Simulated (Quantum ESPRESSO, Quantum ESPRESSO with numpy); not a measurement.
# Band extrema and thermoelectric coefficients of InP, part 4 of 4

Wanted: the gap, valleys, effective masses and constant-relaxation-time transport of InP.

Quantum ESPRESSO 7.5; DFT LDA, scalar-relativistic, plane waves, GBRV ultrasoft pseudopotentials.

So far, gap on the ground-state mesh (eV): step 2 (a first look on a coarse mesh) 0.453; step 3 (ground state) 0.457.

The database entry behind the starting cell differs from later determinations by our own check (0.1 to 0.3 % short, probably kX units), so it need not match the best structure at ambient conditions.

**6. Curvature at the band edges**

Central differences along 13 directions give the curvature at each extremum. Two step lengths are used, which the caption names.

bands.in reads:

```
&control
  verbosity = 'high'
   calculation = 'bands'
   prefix = 'x'
   outdir = './tmp'
   pseudo_dir = './pseudo'
/
&system
  nbnd = 17
   ibrav = 0
   nat = 2
   ntyp = 2
   ecutwfc = 40.0
   ecutrho = 240.0
   occupations = 'fixed'
/
&electrons
  diago_full_acc = .true.
  diago_thr_init = 1.0d-9
   conv_thr = 1.0d-12
   mixing_beta = 0.7
   electron_maxstep = 100
/
ATOMIC_SPECIES
 In    114.8180  In.upf
 P      30.9738  P.upf
CELL_PARAMETERS angstrom
     0.000000000    2.930500000    2.930500000
     2.930500000    0.000000000    2.930500000
     2.930500000    2.930500000    0.000000000
ATOMIC_POSITIONS crystal
 In     0.000000000   0.000000000   0.000000000
 P      0.250000000   0.250000000   0.250000000
K_POINTS crystal
 159
   0.000000000  0.000000000  0.000000000 1
   0.000000000  0.003731228  0.003731228 1
   0.003731228  0.000000000  0.003731228 1
   0.003731228  0.003731228  0.000000000 1
   0.002638377  0.002638377  0.005276754 1
  -0.002638377  0.002638377  0.000000000 1
   0.002638377  0.005276754  0.002638377 1
  -0.002638377  0.000000000  0.002638377 1
      [... 151 more points cut here ...]
```

On the command line:

```sh
OMP_NUM_THREADS=1 mpirun -n 4 pw.x -nk 4 -in bands.in > bands.out
```

What it wrote:

```text
[banner, memory and clock lines left out]
Program PWSCF v.7.5

     Atomic positions and unit cell read from directory:
     ./tmp/x.save/

     Message from routine setup:
     using ibrav=0 with symmetry is DISCOURAGED, use correct ibrav instead

     G-vector sticks info

     bravais-lattice index     =            0
     lattice parameter (alat)  =       7.8317  a.u.
     unit-cell volume          =     339.6658 (a.u.)^3
     number of atoms/cell      =            2
     number of atomic types    =            2
     number of electrons       =        18.00
     number of Kohn-Sham states=           17
     kinetic-energy cutoff     =      40.0000  Ry
     charge density cutoff     =     240.0000  Ry
     Exchange-correlation=  SLA  PZ   NOGX NOGC
                           (   1   1   0   0   0   0   0)

     celldm(1)=   7.831692  celldm(2)=   0.000000  celldm(3)=   0.000000
     celldm(4)=   0.000000  celldm(5)=   0.000000  celldm(6)=   0.000000

     crystal axes: (cart. coord. in units of alat)
               a(1) = (   0.000000   0.707107   0.707107 )
               a(2) = (   0.707107   0.000000   0.707107 )
               a(3) = (   0.707107   0.707107   0.000000 )

     reciprocal axes: (cart. coord. in units 2 pi/alat)
               b(1) = ( -0.707107  0.707107  0.707107 )
               b(2) = (  0.707107 -0.707107  0.707107 )
               b(3) = (  0.707107  0.707107 -0.707107 )

     PseudoPot. # 1 for In read from file:
     ./pseudo/In.upf
     Pseudo is Ultrasoft + core correction, Zval = 13.0
     Using radial grid of  889 points,  6 beta functions with:
                l(1) =   0
                l(2) =   0
                l(3) =   1
                l(4) =   1
                l(5) =   2
                l(6) =   2
     Q(r) pseudized with  6 coefficients,  rinner =    1.400   1.400   1.400
                                                       1.400   1.400

     PseudoPot. # 2 for P  read from file:
     ./pseudo/P.upf
     Pseudo is Ultrasoft + core correction, Zval =  5.0
     Using radial grid of  903 points,  6 beta functions with:
                l(1) =   0
                l(2) =   0
                l(3) =   1
                l(4) =   1
                l(5) =   2
                l(6) =   2
     Q(r) pseudized with  8 coefficients,  rinner =    1.300   1.300   1.300
                                                       1.300   1.300

     atomic species   valence    mass     pseudopotential
     In               13.00   114.81800     In( 1.00)
     P                 5.00    30.97380     P ( 1.00)

     24 Sym. Ops. (no inversion) found

   Cartesian axes

     site n.     atom                  positions (alat units)
         1        In     tau(   1) = (   0.0000000   0.0000000   0.0000000  )
         2        P      tau(   2) = (   0.3535534   0.3535534   0.3535534  )

   Crystallographic axes

     site n.     atom                  positions (cryst. coord.)
         1        In     tau(   1) = (  0.0000000  0.0000000  0.0000000  )
         2        P      tau(   2) = (  0.2500000  0.2500000  0.2500000  )

     number of k points=   159
                       cart. coord. in units 2pi/alat
        k(    1) = (   0.0000000   0.0000000   0.0000000), wk =   0.0125786
        k(    2) = (   0.0052768  -0.0000000   0.0000000), wk =   0.0125786
        k(    3) = (  -0.0000000   0.0052768   0.0000000), wk =   0.0125786
        k(    4) = (   0.0000000  -0.0000000   0.0052768), wk =   0.0125786
        k(    5) = (   0.0037312   0.0037312   0.0000000), wk =   0.0125786
        k(    6) = (   0.0037312  -0.0037312   0.0000000), wk =   0.0125786
        [...]

                       cryst. coord.
        k(    1) = (   0.0000000   0.0000000   0.0000000), wk =   0.0125786
        k(    2) = (  -0.0000000   0.0037312   0.0037312), wk =   0.0125786
        k(    3) = (   0.0037312  -0.0000000   0.0037312), wk =   0.0125786
        k(    4) = (   0.0037312   0.0037312  -0.0000000), wk =   0.0125786
        k(    5) = (   0.0026384   0.0026384   0.0052768), wk =   0.0125786
        k(    6) = (  -0.0026384   0.0026384  -0.0000000), wk =   0.0125786
        [...]

     Dense  grid:    21331 G-vectors     FFT dimensions: (  40,  40,  40)

     Smooth grid:    11575 G-vectors     FFT dimensions: (  32,  32,  32)

     Dynamical RAM for                 wfc:       0.38 MB

     Dynamical RAM for     wfc (w. buffer):       0.38 MB

     Dynamical RAM for           str. fact:       0.65 MB

     Dynamical RAM for           local pot:       0.00 MB

     Dynamical RAM for          nlocal pot:       0.80 MB

     Dynamical RAM for                qrad:       2.49 MB

     Dynamical RAM for          rho,v,vnew:       2.44 MB

     Dynamical RAM for           G-vectors:       1.31 MB

     Dynamical RAM for          h,s,v(r/c):       0.05 MB

     Dynamical RAM for          <psi|beta>:       0.01 MB

     Dynamical RAM for                 psi:       0.75 MB

     Dynamical RAM for                hpsi:       0.75 MB

     Dynamical RAM for                spsi:       0.75 MB

     Dynamical RAM for      wfcinit/wfcrot:       0.76 MB

     Dynamical RAM for           addusdens:      15.46 MB

     The potential is recalculated from file :
     ./tmp/x.save/charge-density

     Starting wfcs are   13 randomized atomic wfcs +    4 random wfcs

     Band Structure Calculation
     Davidson diagonalization with overlap

     Computing kpt #:     1  of    40 on this pool

     Computing kpt #:     2  of    40 on this pool

     Computing kpt #:     3  of    40 on this pool

     Computing kpt #:     4  of    40 on this pool

     Computing kpt #:     5  of    40 on this pool

     Computing kpt #:     6  of    40 on this pool

     Computing kpt #:     7  of    40 on this pool

     Computing kpt #:     8  of    40 on this pool

     Computing kpt #:     9  of    40 on this pool

     Computing kpt #:    10  of    40 on this pool
     c_bands:  1 eigenvalues not converged

     Computing kpt #:    11  of    40 on this pool

     Computing kpt #:    12  of    40 on this pool

     Computing kpt #:    13  of    40 on this pool

     Computing kpt #:    14  of    40 on this pool

     Computing kpt #:    15  of    40 on this pool

     Computing kpt #:    16  of    40 on this pool

[...]
Computing kpt #:    33  of    40 on this pool

     Computing kpt #:    34  of    40 on this pool

     Computing kpt #:    35  of    40 on this pool

     Computing kpt #:    36  of    40 on this pool
     c_bands:  1 eigenvalues not converged

     Computing kpt #:    37  of    40 on this pool

     Computing kpt #:    38  of    40 on this pool

     Computing kpt #:    39  of    40 on this pool

     Computing kpt #:    40  of    40 on this pool

     ethr =  1.00E-09,  avg # of iterations = 64.4

     End of band structure calculation

          k = 0.0000 0.0000 0.0000 (  1459 PWs)   bands (ev):

    -7.4230  -7.4230  -7.4230  -7.2682  -7.2682  -4.8396   6.7342   6.7342
     6.7342   7.1916  10.6765  10.6765  10.6765  14.9682  16.1618  16.1618
    17.7276

          k = 0.0053-0.0000 0.0000 (  1459 PWs)   bands (ev):

    -7.4230  -7.4230  -7.4230  -7.2683  -7.2682  -4.8393   6.7276   6.7337
     6.7337   7.1981  10.6757  10.6773  10.6773  14.9694  16.1584  16.1619
    17.7281

          k =-0.0000 0.0053 0.0000 (  1459 PWs)   bands (ev):

    -7.4230  -7.4230  -7.4230  -7.2683  -7.2682  -4.8393   6.7276   6.7337
     6.7337   7.1981  10.6757  10.6773  10.6773  14.9694  16.1584  16.1619
    17.7281

          k = 0.0000-0.0000 0.0053 (  1459 PWs)   bands (ev):

    -7.4230  -7.4230  -7.4230  -7.2683  -7.2682  -4.8393   6.7276   6.7337
     6.7337   7.1981  10.6757  10.6773  10.6773  14.9694  16.1584  16.1619
    17.7281

     [... levels at further points cut ...]
          k = 0.0114-0.0114-0.0114 (  1459 PWs)   bands (ev):

    -7.4234  -7.4229  -7.4229  -7.2682  -7.2682  -4.8365   6.6463   6.7306
     6.7306   7.2700  10.6762  10.6819  10.6819  14.9859  16.1395  16.1395
    17.7091

     XML data file, pseudopotentials, collected wavefunctions
```

Wall time 13 s (4 MPI ranks of Arm Neoverse V2, shared host); peak memory 0.08 GiB; 53 s of CPU time.

Numbers from this step:

- gap: 0.4573 eV
- least direct gap at the extrema: 0.4573 eV

Principal masses from central differences at 0.008 and 0.03 1/Å; none where several bands meet, where no mass tensor could be fitted or where the gap at the point is too small for a parabola; 0.04 and 0.08 1/Å away from Γ, extrapolated to zero step, since the plane-wave count jumps with k. Band extrema:

```csv
band,point,k1,k2,k3,valleys in the zone,degeneracy,E - E_VBM (eV),direct gap there (eV),m1 (m_e),m2 (m_e),m3 (m_e),DOS mass of one valley (m_e),conductivity mass (m_e),non-parabolicity (1/eV)
conduction,Γ,0,0,0,1,1,0.4573,0.4573,0.0371,0.0371,0.0371,0.0371,0.0371,2.2
conduction,L,0,0,0.5,4,1,1.293,2.292,0.132,0.132,2.16,0.336,0.193,-
valence,Γ,0,0,0,1,3,0,0.4573,-,-,-,-,-,-
```

Cartesian directions of the cell. Directional masses, by row:

```csv
band,point,branch from the edge,offset from the edge (eV),m along 100 (m_e),m along 010 (m_e),m along 001 (m_e),m along 110 (m_e),m along 101 (m_e),m along 011 (m_e),m along 111 (m_e)
conduction,Γ,1,0,0.0371,0.0371,0.0371,0.0371,0.0371,0.0371,0.0371
conduction,L,1,0,0.193,0.193,0.193,0.354,0.133,0.133,0.148
valence,Γ,1,0,0.418,0.418,0.418,2.49,2.49,2.49,0.941
valence,Γ,2,0,0.418,0.418,0.418,0.418,0.418,0.418,0.941
valence,Γ,3,0,0.0369,0.0369,0.0369,0.0344,0.0344,0.0344,0.0337
```

The band alignment (eV, zero at the valence-band maximum):

```csv
,energy (eV)
conduction Γ,0.46
conduction L,1.29
valence Γ,0.00
valence Γ,0.00
valence Γ,0.00
```

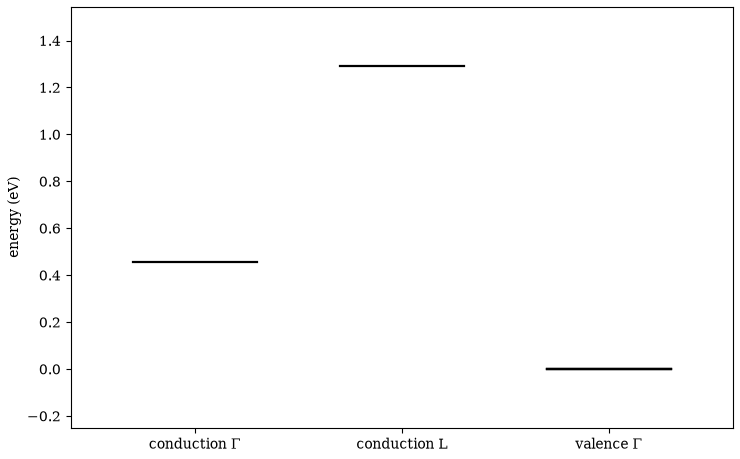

Band alignment.

The refined gap is 0.457 eV, within a few meV of the value on the ground-state mesh. The valence top is threefold here, which spin–orbit coupling would split.

**7. Transport from the interpolated bands**

The bands are interpolated by star functions and summed on a fine mesh. With rigid bands and one relaxation time τ, the Seebeck coefficient is free of τ and the conductivities scale with it.

This step: DFT LDA, scalar-relativistic, plane waves, GBRV ultrasoft pseudopotentials (Quantum ESPRESSO with numpy post-processing).

This step gave:

```yaml
hole_density_of_states_mass_at_300_k: 1.33 m_e, all valleys
electron_density_of_states_mass_at_300_k: 0.0535 m_e, all valleys; rough where light
gap_used: 0.4573 eV
```

Rigid bands, constant relaxation time; rows that the mesh does not resolve are left out; x, y and z agree. Transport, by row:

```csv
T (K),"doping (cm^-3, + holes)",mu - E_VBM (eV),S x (uV/K),sigma/tau x (1/(Ω m s)),kappa_e/tau x (W/(m K s)),S² sigma/tau x (W/(m K² s)),"R_H, B along z (cm³/C)",Lorenz number (1e-8 V²/K²),conductivity mass (m_e),minority/majority carriers,mean S with tau ~ 1/DOS (uV/K)
300,-1.00e21,1.564,-33.8,1.02e20,7.57e14,1.17e11,-0.00488,2.47,0.276,2.10e-28,0.3
300,-3.00e20,1.371,-50.9,3.43e19,2.62e14,8.86e10,-0.0175,2.55,0.247,1.20e-24,16.3
300,-1.00e20,1.171,-17.2,1.42e19,1.07e14,4.20e9,-0.0588,2.51,0.198,8.30e-21,6.8
300,-3.00e19,0.8979,-22.4,7.05e18,5.12e13,3.54e9,-0.207,2.42,0.12,1.10e-15,-7.6
300,1.00e17,0.1538,749,6.17e15,3.52e10,3.46e9,76.7,1.9,0.457,2.50e-5,654.7
300,1.00e18,0.0941,551.1,6.18e16,3.38e11,1.88e10,7.67,1.82,0.456,2.50e-7,494.6
300,3.00e18,0.0652,456.7,1.86e17,1.01e12,3.87e10,2.55,1.82,0.456,2.70e-8,401.2
300,1.00e19,0.0326,354,6.22e17,3.39e12,7.79e10,0.756,1.82,0.453,2.30e-9,300.9
300,3.00e19,1.00e-4,261.8,1.89e18,1.03e13,1.30e11,0.245,1.81,0.447,2.20e-10,215
300,1.00e20,-0.0444,164.4,6.46e18,3.59e13,1.75e11,0.0688,1.85,0.436,1.20e-11,131.6
300,3.00e20,-0.109,87.3,1.92e19,1.21e14,1.46e11,0.0213,2.11,0.44,3.20e-13,61.4
300,1.00e21,-0.2454,42.6,5.79e19,4.11e14,1.05e11,0.00573,2.37,0.487,4.90e-16,24.3
600,-3.00e20,1.349,-88.9,3.40e19,5.83e14,2.68e11,-0.0176,2.86,0.249,1.80e-12,45.7
600,-1.00e20,1.151,-47.9,1.42e19,2.58e14,3.27e10,-0.0597,3.02,0.198,2.50e-10,22.5
600,-3.00e19,0.8854,-47.4,6.85e18,9.78e13,1.54e10,-0.212,2.38,0.123,1.40e-7,-5.3
600,-1.00e19,0.699,-78.5,3.18e18,4.18e13,1.96e10,-0.642,2.19,0.0887,1.60e-5,-21.6
600,-1.00e18,0.4762,-214.5,4.25e17,5.43e12,1.95e10,-6.31,2.13,0.0671,0.012,-168.4
600,-1.00e17,0.3747,-281.1,8.53e16,5.18e12,6.74e9,-30.3,10.1,-,0.46,-306.9
600,1.00e17,0.3337,-136.7,4.92e16,8.14e12,9.19e8,-41.4,27.6,-,0.46,-368.6
600,1.00e18,0.2457,510.8,7.06e16,6.15e12,1.84e10,1.38,14.5,0.405,0.016,-426.6
600,3.00e18,0.1894,521.4,1.90e17,3.99e12,5.18e10,1.99,3.5,0.445,0.0018,-126.1
600,1.00e19,0.1262,431.6,6.27e17,7.17e12,1.17e11,0.66,1.91,0.45,1.60e-4,281.1
600,3.00e19,0.0666,338.9,1.88e18,2.00e13,2.16e11,0.22,1.78,0.45,1.70e-5,283
600,1.00e20,-0.0054,238.1,6.25e18,6.81e13,3.54e11,0.0648,1.81,0.451,1.30e-6,196.1
600,3.00e20,-0.0892,152.7,1.84e19,2.16e14,4.30e11,0.0207,1.96,0.459,8.30e-8,114.5
600,1.00e21,-0.2361,82.1,5.72e19,7.57e14,3.86e11,0.00562,2.21,0.493,1.40e-9,50.2
900,-1.00e20,1.113,-87.5,1.42e19,4.57e14,1.09e11,-0.0612,3.58,0.199,1.30e-6,29
900,-3.00e19,0.8616,-78,6.53e18,1.54e14,3.98e10,-0.219,2.61,0.129,1.10e-4,-10.3
900,-1.00e19,0.6727,-116.2,2.94e18,6.02e13,3.98e10,-0.66,2.27,0.0961,0.0038,-48.7
900,-3.00e18,0.5296,-172.5,1.13e18,3.28e13,3.37e10,-1.98,3.22,-,0.075,-125.2
900,-1.00e18,0.4588,-179.9,6.18e17,3.94e13,2.00e10,-3.6,7.07,-,0.38,-179.3
900,-1.00e17,0.4219,-144.9,4.55e17,4.97e13,9.56e9,-4.54,12.1,-,0.91,-210.9
900,1.00e17,0.4139,-130.3,4.28e17,5.24e13,7.28e9,-4.68,13.6,-,0.91,-219
900,1.00e18,0.3804,-34.6,3.50e17,6.35e13,4.18e8,-4.69,20.2,-,0.4,-249.8
900,3.00e18,0.3261,209,3.34e17,6.86e13,1.46e10,-2.23,22.8,-,0.1,-295.5
900,1.00e19,0.2396,418.7,6.58e17,4.35e13,1.15e11,0.277,7.34,0.434,0.012,-290.6
900,3.00e19,0.1529,381.6,1.83e18,4.13e13,2.67e11,0.193,2.5,0.462,0.0013,-5.9
900,1.00e20,0.0518,287,6.03e18,1.02e14,4.96e11,0.0611,1.89,0.468,1.10e-4,194.3
900,3.00e20,-0.0553,199.1,1.78e19,3.07e14,7.05e11,0.0199,1.92,0.476,8.90e-6,149.9
900,1.00e21,-0.2195,117,5.61e19,1.06e15,7.67e11,0.00546,2.1,0.503,3.20e-7,75.9
```

Mean of the diagonal. Seebeck coefficient against p-type doping:

```csv
p-type doping (cm^-3),300 K (μV/K),600 K (μV/K),900 K (μV/K)
1.0e17,749,-137,-130
1.0e18,551,511,-34.6
3.0e18,457,521,209
1.0e19,354,432,419
3.0e19,262,339,382
1.0e20,164,238,287
3.0e20,87.3,153,199
1.0e21,42.6,82.1,117
```

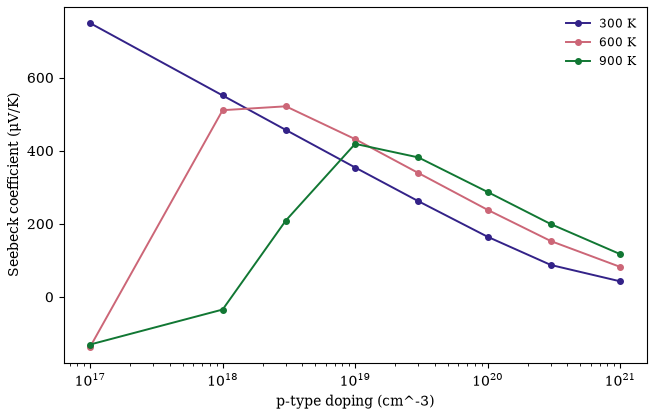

Seebeck coefficient against p-type doping.

The density of states by energy, zero at the valence-band maximum; read off at these points:

```csv
energy (eV),density of states (states/eV/cell)
-1.48,1.64
-1.40,1.53
-1.20,1.53
-1.00,1.45
-0.80,0.916
-0.60,0.657
-0.40,0.447
-0.20,0.291
0.00,0.017
0.20,0
0.40,0
0.60,0.00200
0.80,0.004
1.00,0.009
1.20,0.0200
1.40,0.130
1.60,0.283
1.80,0.588
1.90,0.764
```

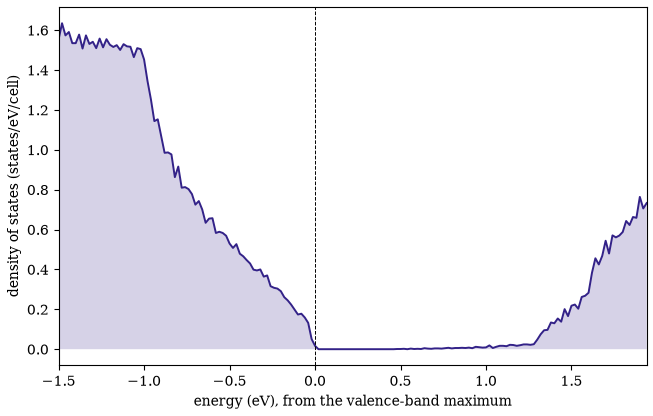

Density of states, plotted against energy.

The hot, lightly doped rows show conduction by both carriers. Its onset is set by the gap, which a semilocal level does not get right.

Settings: bands on 20×20×20 points, 1607 star functions (5 a point), sums on 120×120×120; no shift of the gap.

The thermal density-of-states mass of electrons, 0.053 mₑ, differs from 0.037 mₑ from the curvature and the valley count: the sum on the mesh is rough for so light a band.

**8. Results**

```
gap                                                      : 0.457 eV, direct
valence-band maximum                                     : Γ
conduction-band minimum                                  : Γ
electron masses (mₑ)                                     : 0.0371, 0.0371, 0.0371
hole masses along [100], from the top branch down (mₑ)   : 0.418, 0.418, 0.0369
hole masses along [111], from the top branch down (mₑ)   : 0.941, 0.941, 0.0337
Seebeck coefficient at 300 K, p-type 1e19 cm⁻³ (x, y, z) : 354, 354, 354 µV/K
```

In words: InP has a direct gap of 0.46 eV at this level, from Γ to Γ, with conductivity masses of 0.037 mₑ (from the curvature) for electrons and 0.46 mₑ (thermal average) for holes. The conduction valley is nearly isotropic. It turns non-parabolic quickly (2.2 per eV), so the mass rises with filling. The valence top is 3-fold degenerate, so holes have several branches whose masses depend on direction. Spin–orbit coupling, left out here, would split a branch off, which lowers the hole density of states and the p-type Seebeck coefficient. At 1e20 cm⁻³ and 300 K the power factor over τ is larger for holes, by a factor of 42; equal relaxation times are assumed, which favours heavy bands. At low doping and high temperature, carriers excited across this gap cut the Seebeck coefficient and raise the Lorenz number. In a two-band k·p picture mₑ/m* = 1 + E_P/E_g, which gives a Kane energy of 12 eV: the mass scales with the gap, so a level that opens the gap makes the electrons heavier. Between 1e17 and 1e18 cm⁻³ the Seebeck coefficient of holes falls by 198 µV/K, the (k/e) ln 10 = 198 µV/K a decade of a non-degenerate gas. The Lorenz number goes from 1.90 there (1.86 for one parabolic band at constant τ) to 2.37 at 1e21 cm⁻³, near the degenerate limit of 2.44, in 1e-8 V²/K². Semilocal functionals usually give gaps that are too small, and light masses that are too light along with them. Spin–orbit coupling is left out, which can shift and split bands of the heavier elements.

[Launcher and loader lines and one remark on files are left out of these logs.]

[Logs are printed without paths, hosts, clocks, repeated set-up lines and the standing remarks that a program may print on its own settings, such as how far it seeks lower states.]

[Hosts, paths, dates, database ids (printed as entryN), source tags and the programs' standing remarks are cut or masked in the printed files.]
